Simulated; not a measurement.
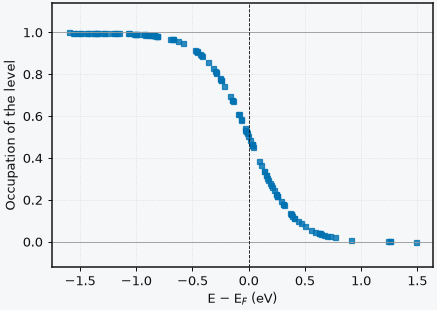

Occupations of the one-electron levels of the k mesh against their energy, from a run on Pt₃Rh, space group Pm-3m, 4 atoms in the cell, with the program.

Which smearing scheme was used (Fermi-Dirac, Gaussian, Methfessel-Paxton or cold), and about what width?

Fermi-Dirac smearing with a width of 0.2 eV. The occupations stay between 0 and 1 and have long exponential tails; the slope at the Fermi level is 1/(4 × width).

Is that width safe?

It is wide: energies, forces and moments pick up smearing errors, and small gaps get partly filled, so it should be reduced or extrapolated to zero width.

Timing: the run behind this (4 atoms in its input) took 1.5 s of wall time on one thread of Arm Neoverse V1. The host was shared, and the program was a development build.
